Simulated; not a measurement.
**Run report: TaN, band-structure calculation**

The run: band-structure calculation of TaN (P1, 4 atoms in the cell). Method and program: DFT, LDA, all-electron LAPW, scalar-relativistic, no spin polarisation.

The structure derives from an entry of the Crystallography Open Database. It belongs to a series of runs on one base structure; here: equal xy, yz and zx shear strains of -2 %. Figures and captions count atoms from 1; the log counts them from 0 in places.

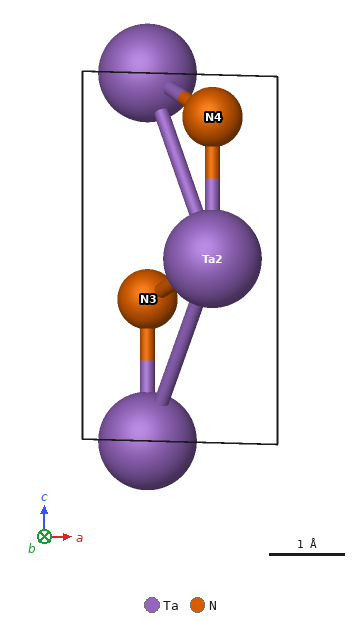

Fig. 1: The input geometry (ball-and-stick view of the cell of the calculation, along the b axis; atoms are numbered from 1 in the order of the input). An atom can appear more than once, as a periodic image.

**The input**
```yaml
crystal:
  lattice:
    - [3.0500010905, -0.0305000109, -0.0305000109]
    - [-1.5514143296, 2.6566284314, -0.0111637788]
    - [-0.0494, -0.0494, 4.94]
  atoms:
    - { symbol: Ta, position: [0.3333333333, 0.6666666667, 0.0] }
    - { symbol: Ta, position: [0.6666666667, 0.3333333333, 0.5] }
    - { symbol: "N", position: [0.3333333333, 0.6666666667, 0.385] }
    - { symbol: "N", position: [0.6666666667, 0.3333333333, 0.885] }
kpoints:
  mp_grid: { grid: [9, 9, 5] }
  band_path:
    path:
      - [0.0, 0.0, 0.0]
      - [0.0, 0.0, 0.5]
      - [-0.5, 0.5, 0.0]
      - [0.0, 0.0, 0.0]
      - [0.0, -0.5, 0.0]
      - [-0.5, 0.0, 0.5]
      - [0.0, 0.0, 0.0]
      - [-0.5, 0.0, 0.0]
      - [0.0, -0.5, 0.5]
    npoints: 5
scf:
  occupations: { method: fermi_dirac, width: 0.03 }
hamiltonian:
  xc: lda
  pseudopotentials: { kind: all_electron, lapw: { basis_error: 0.001 } }
output:
  forces: true
  stress: true
  eigenvalues: true
```

Run on 1 thread of Intel Xeon @ 2.50GHz (Skylake/Cascade Lake), 189 GiB of memory available, shared host.

Launch command:
```bash
dft run input.yaml --threads 1 --pin off --max-ram 4096MiB --backend cpu --events-out ev --progress --plain --runs-dir out
```

**Log**
```
LAPW: plane waves up to 11.989 Å⁻¹, error target 1.0e-3 eV per atom; small_component_spin mean_spin; N in spheres of 0.746 Å, 7 of its electrons in bands, Dirac shells []; Ta in spheres of 1.075 Å, 45 of its electrons in bands, Dirac shells [] (how accurate: hamiltonian.pseudopotentials.lapw.basis_error, Limitations)
Engine: dft, x86_64-unknown-linux-gnu
Pseudopotentials: kind: all_electron
Pseudopotential: Ta, LAPW, valence charge 45, lapw/all_electron/scalar/gaussian/Ta, Koelling and Harmon's equation, gaussian nucleus
Pseudopotential: N, LAPW, valence charge 7, lapw/all_electron/scalar/gaussian/N, Koelling and Harmon's equation, gaussian nucleus
Functional definition: SPW92
  exchange = slater_x
  correlation = pw_c
Crystal: 4 atoms, lattice volume = 39.786 Å³
Basis set: ecut = 547.6557386639287 eV, 1135 PW (Γ), exchange–correlation at level 2
Bands: 63, of which v1, the nominal top of the filled ones, is band 52 counted from 1 (51 counted from 0)
Symmetry: 1 space group operations
Space group: P1 (ITA 1), of the structure as read, at distance tolerance 3.4e-5 Å
k-points: 203 of 405 (time reversal used)
Non-local potential: Ta, projectors of the file, none
Non-local potential: N, projectors of the file, none
Initial density: superposition of atomic densities (chi_scale 0.1, normalization cell, long waves kept (reshape's long-wave potential 0.00 eV rms))
Initial wavefunctions: plane waves of lowest kinetic energy (no species holds an atomic orbital)
Functional: x = slater, c = lda
iter 1 solved again at ethr=1.41e-2 eV; its pass at ethr=1.00e-1 eV (dr2=1.46e1 eV) is discarded
SCF iter   1: F=—  HF=-851604.257267 eV  |F-HF|=—  |Δ(HF+E_count)|=         —  Δρ=1.86e-1  dr2=1.46e1  ethr=1.41e-2  ⟨swp⟩=2.0  Hψ=81429  notcnv=0
preconditioner: auto → Kerker (q_TF=auto, 3.202 Å⁻¹)  [metal: Δε(μ)=0.019 eV  Ē_g=24.784 eV  σ=0.030 eV  W_gap=0.15  n_scr=22 (ndim 8)  ℏωp=45.6 eV  f_vac=0.000  D(μ)=1.47/eV (n_scr^D=10)]
iter 2 solved again at ethr=1.27e-3 eV; its pass at ethr=1.41e-2 eV (dr2=1.32e0 eV) is discarded
SCF iter   2: F=—  HF=-851599.266232 eV  |F-HF|=—  |Δ(HF+E_count)|=    4.99e0  Δρ=5.30e-2  dr2=1.32e0  ethr=1.27e-3  ⟨swp⟩=2.0  Hψ=63323  notcnv=0
SCF iter   3: F=—  HF=-851599.000039 eV  |F-HF|=—  |Δ(HF+E_count)|=         —  Δρ=3.66e-2  dr2=6.51e-1  ethr=1.27e-3  ⟨swp⟩=2.0  Hψ=35772  notcnv=0
the basis was enlarged: its passes take 530.8 KiB over the memory plan, 1 of 1 planned eigensolver slots
SCF iter   4: F=—  HF=-851598.922567 eV  |F-HF|=—  |Δ(HF+E_count)|=   7.75e-2  Δρ=1.15e-2  dr2=6.06e-2  ethr=6.26e-4  ⟨swp⟩=3.0  Hψ=38385  notcnv=0
SCF iter   5: F=—  HF=-851598.786281 eV  |F-HF|=—  |Δ(HF+E_count)|=   1.36e-1  Δρ=4.88e-3  dr2=6.34e-3  ethr=5.83e-5  ⟨swp⟩=3.0  Hψ=38834  notcnv=0
SCF iter   6: F=—  HF=-851598.785576 eV  |F-HF|=—  |Δ(HF+E_count)|=   7.05e-4  Δρ=1.24e-3  dr2=7.55e-4  ethr=6.10e-6  ⟨swp⟩=3.0  Hψ=36996  notcnv=0
SCF iter   7: F=—  HF=-851598.785422 eV  |F-HF|=—  |Δ(HF+E_count)|=   1.54e-4  Δρ=4.23e-4  dr2=6.50e-5  ethr=7.26e-7  ⟨swp⟩=3.0  Hψ=35889  notcnv=0
SCF iter   8: F=—  HF=-851598.785391 eV  |F-HF|=—  |Δ(HF+E_count)|=   3.08e-5  Δρ=1.12e-4  dr2=5.20e-6  ethr=6.25e-8  ⟨swp⟩=3.0  Hψ=36619  notcnv=0
SCF iter   9: F=—  HF=-851598.785390 eV  |F-HF|=—  |Δ(HF+E_count)|=   1.26e-6  Δρ=5.13e-5  dr2=1.15e-6  ethr=5.00e-9  ⟨swp⟩=2.0  Hψ=34570  notcnv=0
SCF iter  10: F=—  HF=-851598.785390 eV  |F-HF|=—  |Δ(HF+E_count)|=   2.89e-7  Δρ=2.16e-5  dr2=2.29e-7  ethr=1.10e-9  ⟨swp⟩=3.0  Hψ=36434  notcnv=0
SCF iter  11: F=—  HF=-851598.785389 eV  |F-HF|=—  |Δ(HF+E_count)|=   1.43e-7  Δρ=1.50e-5  dr2=9.41e-8  ethr=2.20e-10  ⟨swp⟩=3.0  Hψ=34984  notcnv=0
SCF iter  12: F=-851598.785389 eV  HF=-851598.785389 eV  |F-HF|=6.87e-9  |Δ(HF+E_count)|=   7.12e-8  Δρ=5.02e-6  dr2=8.26e-9  ethr=9.05e-11  ⟨swp⟩=3.0  Hψ=35972  notcnv=0
SCF 1 converged in 12 iterations: F = -851598.785389 eV  dr2 = 8.26e-9
```

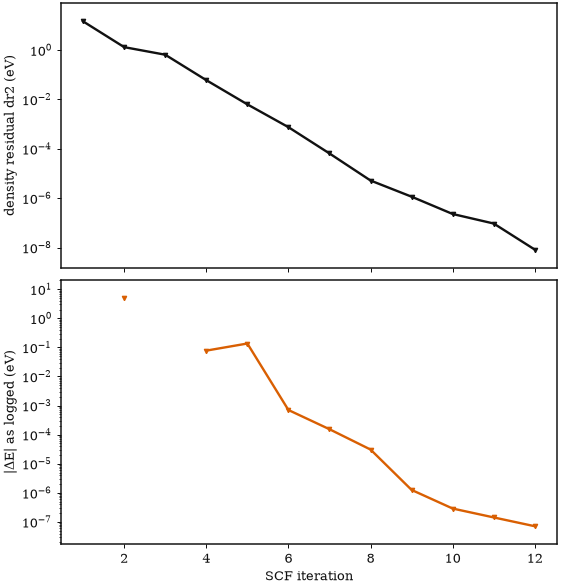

Fig. 2: Convergence of the self-consistent field: density residual dr2 and size of the energy change against the SCF iteration. The residual falls at every step.

```
NSCF: frozen V_eff on 41 k-points
SCF converged after 12 iterations
Free energy (F): -851598.785389 eV
Harris-Foulkes:  -851598.785389 eV  (|F-HF|=6.87e-9)
Internal energy: -851598.780220 eV  (E = F + TS)
E sigma→0 (E₀):  -851598.782805 eV
Entropy (-TS):   -0.005170 eV (-1.292 meV/atom)
Fermi energy:    27.974377 eV
--- Per-component energies (eV) ---
  E_band       = -11209.595759
  E_kinetic    = 950096.698898
  E_xc         = -17116.531365
  E_electrostatic = -1784578.947753  (all electrons and nuclei)
  E_smearing   = -0.005170  (= −TS)
  E_closure    = 0.000000  (closes the sum)
  E_atoms      = -851559.497150  (free atoms, spherical and without spin; not in F)
  Σ components = -851598.785389   (vs F -851598.785389, Δ=0.00e0)
  Basis errors (estimates in eV, not in F): energy 4.5e-4 per atom: plane waves 4.2e-4 (2.5e-4 summed), levels above the bands 1.9e-184, relativity 2.5e-8, radial functions 3.0e-5, core shells 1.5e-10; eigenvalues (radial functions only) 1.3e-6; not estimated: angular momenta, meshes, grids; target (lapw.basis_error) 1.0e-3; muffin-tin radii N 0.746 Å, Ta 1.075 Å
--- Forces (eV/Å), atoms counted from 1 ---
  atom   1  Ta     1.23880298     0.43001543     2.23691933
  atom   2  Ta    -0.39226676     0.41012359     2.18829210
  atom   3  N      0.30490040    -0.41237427    -2.20961942
  atom   4  N     -1.15143665    -0.42776543    -2.21556009
  max |Σ_I F_I| component: 3.19e-5 eV/Å
--- Stress (GPa, compression-positive) ---
      124.528727       4.923735       1.892481
        4.923735     124.252999       1.881869
        1.892481       1.881869      99.679109
  P = ⅓ Tr σ = 116.1536 GPa (1161.536 kbar)
--- Band table (eV; the first three rows and the last of 203) ---
  k-point 0: bands = ["-505.5278", "-505.5240", "-366.5103", "-366.5080", "-366.5068", "-366.5028", "-366.5016", "-366.4989", "-346.5652", "-346.5635", "-188.5953", "-188.5925", "-188.5922", "-188.5873", "-188.5872", "-188.5838", "-188.5820", "-188.5801", "-188.5791", "-188.5751", "-40.4208", "-40.3260", "-8.1502", "-7.0711", "-7.0657", "-6.8743", "-6.8721", "-6.7983", "7.4299", "7.7872", "7.9909", "8.0220", "8.0229", "8.0266", "8.0273", "8.0471", "8.0500", "8.0529", "8.0818", "8.0822", "8.0962", "8.1013", "9.5009", "10.7955", "19.1403", "19.2732", "19.5463", "20.0714", "20.2384", "20.4991", "27.0053", "27.1656", "27.8426", "30.0577", "30.5202", "30.6879", "32.5085", "33.6170", "34.4358", "34.7574", "38.1728", "38.4552", "38.5311"]
  k-point 1: bands = ["-505.5278", "-505.5240", "-366.5103", "-366.5080", "-366.5068", "-366.5028", "-366.5016", "-366.4989", "-346.5652", "-346.5635", "-188.5953", "-188.5925", "-188.5922", "-188.5873", "-188.5872", "-188.5838", "-188.5820", "-188.5801", "-188.5791", "-188.5751", "-40.4118", "-40.3351", "-8.0343", "-7.0556", "-7.0487", "-6.9438", "-6.8900", "-6.8885", "7.4985", "7.7709", "7.9960", "8.0166", "8.0184", "8.0196", "8.0217", "8.0424", "8.0600", "8.0623", "8.0836", "8.0843", "8.0963", "8.1012", "9.6797", "10.7561", "19.1942", "19.2356", "19.3841", "19.9437", "19.9576", "20.1415", "27.3817", "27.5382", "28.3570", "30.3674", "30.4502", "30.7226", "32.9754", "33.6590", "34.2318", "34.6191", "37.5373", "37.8355", "38.7687"]
  k-point 2: bands = ["-505.5278", "-505.5240", "-366.5103", "-366.5080", "-366.5068", "-366.5028", "-366.5016", "-366.4989", "-346.5652", "-346.5635", "-188.5953", "-188.5925", "-188.5922", "-188.5873", "-188.5872", "-188.5838", "-188.5820", "-188.5801", "-188.5791", "-188.5751", "-40.3884", "-40.3587", "-7.7197", "-7.3057", "-7.0125", "-7.0066", "-6.9319", "-6.9312", "7.6249", "7.7194", "8.0084", "8.0103", "8.0123", "8.0137", "8.0152", "8.0283", "8.0742", "8.0761", "8.0838", "8.0846", "8.0965", "8.1010", "10.1266", "10.5561", "18.9375", "19.1720", "19.3666", "19.5337", "19.6582", "19.8321", "28.3926", "28.5250", "29.4026", "29.7153", "29.7849", "30.4272", "34.1473", "34.4632", "34.6747", "35.1182", "36.0678", "36.3755", "39.0448"]
  k-point 202: bands = ["-505.5278", "-505.5240", "-366.5103", "-366.5080", "-366.5068", "-366.5028", "-366.5016", "-366.4989", "-346.5652", "-346.5635", "-188.5953", "-188.5925", "-188.5922", "-188.5873", "-188.5872", "-188.5838", "-188.5820", "-188.5801", "-188.5791", "-188.5751", "-40.3345", "-40.2984", "-8.1046", "-7.9272", "-7.4779", "-7.3674", "-7.1489", "-7.0281", "7.8569", "7.9367", "8.0071", "8.0144", "8.0258", "8.0334", "8.0356", "8.0428", "8.0518", "8.0554", "8.0604", "8.0630", "8.0693", "8.0847", "11.1552", "11.6297", "18.5609", "19.1756", "20.2632", "21.1530", "21.5067", "22.2525", "25.5557", "27.4618", "28.6264", "29.1637", "29.9492", "31.1361", "33.2765", "34.0935", "34.4920", "35.6260", "37.1330", "38.8041", "41.1709"]
```

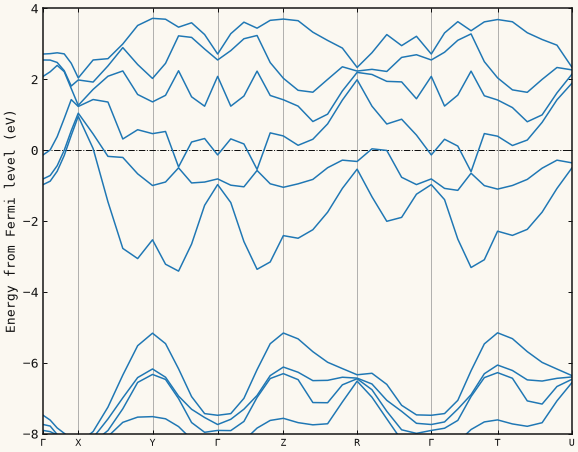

Fig. 3: Band structure along Γ–X–Y–Γ–Z–R–Γ–T–U, with energies from the Fermi level. Bands cross the Fermi level: a metal at this level of theory.

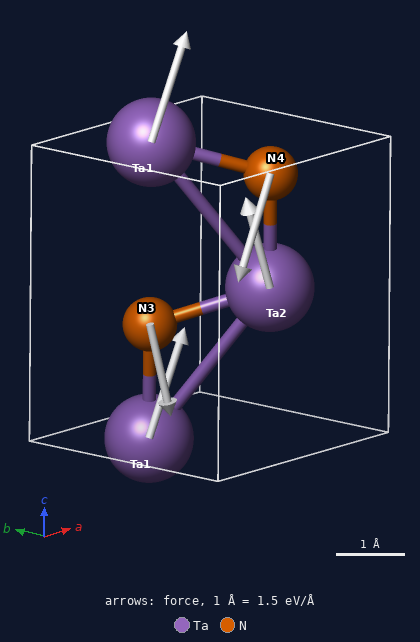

Fig. 4: Forces on the atoms as white arrows (ball-and-stick view of the cell of the calculation, seen at an oblique angle; atoms are numbered from 1 in the order of the input). The largest act on Ta1 (2.59 eV/Å); N4 (2.53 eV/Å); N3 (2.27 eV/Å); Ta2 (2.26 eV/Å). The geometry is not a stationary point of this energy.

**Results in brief**

| quantity | value |
| --- | --- |
| outcome | converged |
| space group (tolerance 0.01 Å) | P1 (1) |
| electrons in bands (core shells apart) | 104 |
| free energy | −851598.7854 eV |
| Fermi energy | 27.974 eV |
| pressure | 116.15 GPa |
| electronic character | metal |
| largest force (length of the vector) | 2.593 eV/Å |
| wall time | 19 min |
| peak memory | 1.7 GiB |

**Notes**

Spin–orbit coupling is left out, which matters for Ta. The cell is under a pressure of 116 GPa at this level, so it is not at its equilibrium volume.
